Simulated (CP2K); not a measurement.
# CH3Cl (chloromethane): r2SCAN/def2-TZVPP

Aim: the energy change on altering one bond length of CH3Cl (chloromethane) at r2SCAN/def2-TZVPP, from 2 runs. 

The results are computed with CP2K 2026.2.

2 further runs of the same task are left out: 1 that didn't finish, 1 set aside as unsound or not needed.

**Measured values to compare with.**

From NIST CCCBDB, for the gas: dipole moment 1.87 D.

The runs below are set against these values where they give the same quantity.

**1. The molecule**

The species is CH3Cl (5 atoms), meant as a singlet with charge 0. As SMILES, `CCl`. The coordinates come from a PBE0-D4/def2-TZVP relaxation.

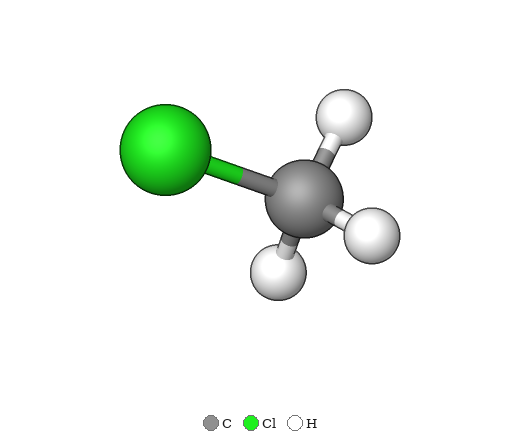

The structure, seen from a chosen angle (carbon grey, chlorine green, hydrogen white).

**2. A single-point energy at r2SCAN/def2-TZVPP**

gas.inp

```
&GLOBAL
  PROJECT gas
  RUN_TYPE ENERGY
  PRINT_LEVEL MEDIUM
&END GLOBAL

&FORCE_EVAL
  METHOD QS
  &DFT
    BASIS_SET_FILE_NAME ./def2_tzvpp.basis
    POTENTIAL_FILE_NAME POTENTIAL
    CHARGE 0
    MULTIPLICITY 1
    # Quickstep
    &QS
      METHOD GAPW
      EPS_DEFAULT 1.0E-10
    &END QS
    # plane-wave cutoff in Ry
    &MGRID
      CUTOFF 280
      REL_CUTOFF 50
      NGRIDS 4
    &END MGRID
    # no periodic images
    &POISSON
      PERIODIC NONE
      POISSON_SOLVER MULTIPOLE
    &END POISSON
    &SCF
      SCF_GUESS ATOMIC
      EPS_SCF 1.0E-06
      MAX_SCF 40
      &OT ON
        MINIMIZER CG
        PRECONDITIONER FULL_SINGLE_INVERSE
        LINESEARCH 3PNT
      &END OT
      &OUTER_SCF
        EPS_SCF 1.0E-06
        MAX_SCF 10
      &END OUTER_SCF
    &END SCF
    # exchange and correlation
    &XC
      &XC_FUNCTIONAL
        &MGGA_X_R2SCAN
        &END MGGA_X_R2SCAN
        &MGGA_C_R2SCAN
        &END MGGA_C_R2SCAN
      &END XC_FUNCTIONAL
    &END XC
    # extra output
    &PRINT
      &MOMENTS
        PERIODIC F
        REFERENCE COM
        MAX_MOMENT 1
      &END MOMENTS
      &MO_CUBES
        NLUMO 1
        NHOMO -1
        WRITE_CUBE F
      &END MO_CUBES
      &LOWDIN ON
      &END LOWDIN
      &HIRSHFELD OFF
      &END HIRSHFELD
    &END PRINT
  &END DFT
  # atoms, cell and kinds
  &SUBSYS
    # vacuum box
    &CELL
      ABC [angstrom] 9.3 8.7 8.6
      PERIODIC NONE
    &END CELL
    &COORD
      UNIT bohr
      C     -0.2284679     0.0188973     0.0969430
      Cl     2.7767636    -0.5495324    -1.2708408
      H     -0.5381940    -1.3519101     1.5962517
      H     -1.6629590    -0.1834924    -1.3607918
      H     -0.2528454     1.9269537     0.8600144
    &END COORD
    &TOPOLOGY
      &CENTER_COORDINATES
      &END CENTER_COORDINATES
    &END TOPOLOGY
    &KIND C
      BASIS_SET def2-TZVPP
      POTENTIAL ALL
      LEBEDEV_GRID 194
      RADIAL_GRID 100
    &END KIND
    &KIND Cl
      BASIS_SET def2-TZVPP
      POTENTIAL ALL
      LEBEDEV_GRID 194
      RADIAL_GRID 100
    &END KIND
    &KIND H
      BASIS_SET def2-TZVPP
      POTENTIAL ALL
      LEBEDEV_GRID 194
      RADIAL_GRID 100
    &END KIND
  &END SUBSYS
&END FORCE_EVAL
```

Launch:

```sh
OMP_NUM_THREADS=1 cp2k.psmp gas.inp > gas.out
```

What it wrote:

```text
CP2K| version string:                                       CP2K version 2026.2
[...]
 GLOBAL| Method name                                                        CP2K
[...]
 GLOBAL| Run type                                                         ENERGY
[...]
 DFT| Spin restricted Kohn-Sham (RKS) calculation                            RKS
 DFT| Multiplicity                                                             1
[...]
 DFT| Charge                                                                   0
[...]
 FUNCTIONAL| MGGA_X_R2SCAN:
[...]
 FUNCTIONAL| MGGA_C_R2SCAN:
[...]
 QS| Method:                                                                GAPW
[...]
 QS| Density cutoff [a.u.]:                                                140.0
[...]
 QS| Relative density cutoff [a.u.]:                                        25.0
[...]
                             - Atoms:                                          5
[...]
                             - Spherical basis functions:                    115
[...]
 Number of electrons:                                                         26
[...]
     1 OT CG       0.64E-01    1.2     0.51124473      -487.6157053407 -4.88E+02
[...]
    27 OT CG       0.63E-03    1.4     0.00000088      -500.0799944100  6.82E-13
  *** SCF run converged in    27 steps ***
[...]
  Overlap energy of the core charge distribution:               0.00000282259262
  Self energy of the core charge distribution:               -232.18659489236862
  Core Hamiltonian energy:                                   -271.46304345329747
  Hartree energy:                                              62.72360343321907
  Exchange-correlation energy:                                 -7.86846857036546
[...]
                     Mulliken Population Analysis
 #  Atom  Element  Kind  Atomic population                           Net charge
       1     C        1          6.100198                             -0.100198
       2     Cl       2         17.178253                             -0.178253
       3     H        3          0.907279                              0.092721
       4     H        3          0.907317                              0.092683
       5     H        3          0.906954                              0.093046
 # Total charge                             26.000000                  0.000000
[...]
  Dipole moment [Debye]
    X= -0.1742470E+01 Y=  0.3328010E+00 Z=  0.7977579E+00  Total=      1.9450904
[...]
 HOMO - LUMO gap [eV] :    7.473709
 ENERGY| Total FORCE_EVAL ( QS ) energy [hartree]           -500.079994410042957
[...]
```

Run time: 6.9 min. Hardware: 1 thread of Arm Neoverse V1, shared host; peak memory 0.5 GiB.

**3. The distorted shape**

gas.inp

```
&GLOBAL
   PROJECT_NAME gas
   RUN_TYPE ENERGY
   PRINT_LEVEL MEDIUM
&END GLOBAL

&FORCE_EVAL
   METHOD QUICKSTEP
   &DFT
      BASIS_SET_FILE_NAME ./def2_tzvpp.basis
      POTENTIAL_FILE_NAME POTENTIAL
      &QS
         METHOD GAPW
         EPS_DEFAULT 1.0E-10
      &END QS
      &MGRID
         CUTOFF 280
         REL_CUTOFF 50
         NGRIDS 4
      &END MGRID
      &POISSON
         PERIODIC NONE
         POISSON_SOLVER MULTIPOLE
      &END POISSON
      &SCF
         SCF_GUESS ATOMIC
         EPS_SCF 1.0E-07
         MAX_SCF 100
         ADDED_MOS 10
         &DIAGONALIZATION
            ALGORITHM STANDARD
         &END DIAGONALIZATION
         &MIXING
            METHOD DIRECT_P_MIXING
            ALPHA 0.4
         &END MIXING
      &END SCF
      &XC
         &XC_FUNCTIONAL
            &MGGA_X_R2SCAN
            &END MGGA_X_R2SCAN
            &MGGA_C_R2SCAN
            &END MGGA_C_R2SCAN
         &END XC_FUNCTIONAL
      &END XC
      &PRINT
         &MOMENTS
            PERIODIC F
            REFERENCE COM
            MAX_MOMENT 1
         &END MOMENTS
         &MO ON
            ENERGIES T
            OCCUPATION_NUMBERS T
            NDIGITS 6
            &EACH
               QS_SCF 0
            &END EACH
            ADD_LAST NUMERIC
         &END MO
         &LOWDIN ON
         &END LOWDIN
         &HIRSHFELD OFF
         &END HIRSHFELD
         &MO_MOLDEN ON
            NDIGITS 8
         &END MO_MOLDEN
      &END PRINT
   &END DFT
   &SUBSYS
      &CELL
         ABC 9.3 9.1 9
         PERIODIC NONE
      &END CELL
      &COORD
         C     -0.038947     0.372715    -0.345416
         Cl     1.551353     0.071915    -1.069216
         H     -0.284800    -0.715400     0.844700
         H     -0.798047     0.265615    -1.116816
         H     -0.051847     1.382415     0.058384
      &END COORD
      &TOPOLOGY
         &CENTER_COORDINATES
         &END CENTER_COORDINATES
      &END TOPOLOGY
      &KIND C
         BASIS_SET def2-TZVPP
         POTENTIAL ALL
         LEBEDEV_GRID 194
         RADIAL_GRID 100
      &END KIND
      &KIND Cl
         BASIS_SET def2-TZVPP
         POTENTIAL ALL
         LEBEDEV_GRID 194
         RADIAL_GRID 100
      &END KIND
      &KIND H
         BASIS_SET def2-TZVPP
         POTENTIAL ALL
         LEBEDEV_GRID 194
         RADIAL_GRID 100
      &END KIND
   &END SUBSYS
&END FORCE_EVAL
```

Launch:

```sh
OMP_NUM_THREADS=1 cp2k.psmp -i gas.inp -o gas.out
```

What it wrote:

```text
CP2K| version string:                                       CP2K version 2026.2
[...]
 GLOBAL| Method name                                                        CP2K
[...]
 GLOBAL| Run type                                                         ENERGY
[...]
 DFT| Spin restricted Kohn-Sham (RKS) calculation                            RKS
 DFT| Multiplicity                                                             1
[...]
 DFT| Charge                                                                   0
[...]
 FUNCTIONAL| MGGA_X_R2SCAN:
[...]
 FUNCTIONAL| MGGA_C_R2SCAN:
[...]
 QS| Method:                                                                GAPW
[...]
 QS| Density cutoff [a.u.]:                                                140.0
[...]
 QS| Relative density cutoff [a.u.]:                                        25.0
[...]
                             - Atoms:                                          5
[...]
                             - Spherical basis functions:                    115
[...]
 Number of electrons:                                                         26
[...]
     1 P_Mix/Diag. 0.40E+00    1.3     0.24132191      -500.0430874658 -5.00E+02
[...]
    15 DIIS/Diag.  0.16E-06    1.4     0.00000007      -500.0053218500  5.12E-12
  *** SCF run converged in    15 steps ***
[...]
  Overlap energy of the core charge distribution:               0.00000188527098
  Self energy of the core charge distribution:               -232.18659489236862
  Core Hamiltonian energy:                                   -271.78402184219300
  Hartree energy:                                              63.01406116222894
  Exchange-correlation energy:                                 -7.73263220828731
[...]
                     Mulliken Population Analysis
 #  Atom  Element  Kind  Atomic population                           Net charge
       1     C        1          6.144951                             -0.144951
       2     Cl       2         17.134865                             -0.134865
       3     H        3          0.962236                              0.037764
       4     H        3          0.879002                              0.120998
       5     H        3          0.878947                              0.121053
 # Total charge                             26.000000                  0.000000
[...]
  Dipole moment [Debye]
    X= -0.1405716E+01 Y=  0.5764103E+00 Z=  0.3485799E+00  Total=      1.5587794
 ENERGY| Total FORCE_EVAL ( QS ) energy [hartree]           -500.005321849956943
[...]
```

It took 22 s on 1 thread of Arm Neoverse V1, shared host; peak memory 0.54 GiB.

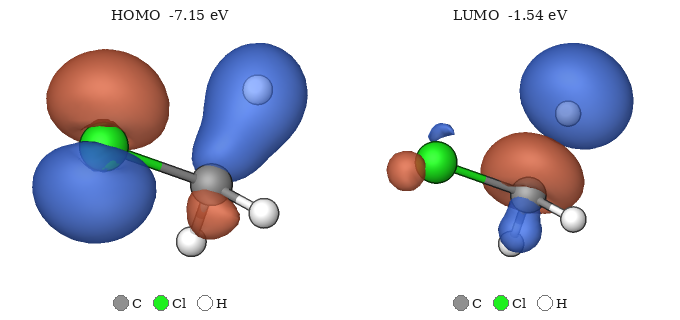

Frontier orbitals of this run, surfaces at ±0.2 Å^-3/2.

**4. What came out**

At r2SCAN/def2-TZVPP:

| quantity | value |
| --- | --- |
| first shape: total energy | -500.07999 Eh |
| first shape: dipole moment | 1.95 D |
| first shape: HOMO energy | -7.30 eV |
| first shape: LUMO energy | 0.17 eV |
| first shape: HOMO–LUMO gap | 7.47 eV |
| distorted shape: total energy | -500.00532 Eh |
| distorted shape: dipole moment | 1.56 D |
| distorted shape: HOMO energy | -7.15 eV |
| distorted shape: LUMO energy | -1.54 eV |
| distorted shape: HOMO–LUMO gap | 5.62 eV |
| energy change with the C1–H3 bond stretched from 1.087 to 1.631 Å | 2.032 eV |

In words: With the C1–H3 bond stretched from 1.087 to 1.631 Å the energy rises by 2.03 eV (196 kJ/mol). The first shape isn't relaxed at this level, so the change isn't measured from a minimum. Experiment gives 1.87 D for the dipole moment (NIST CCCBDB), so the computed value is 0.08 D (4 %) too high.
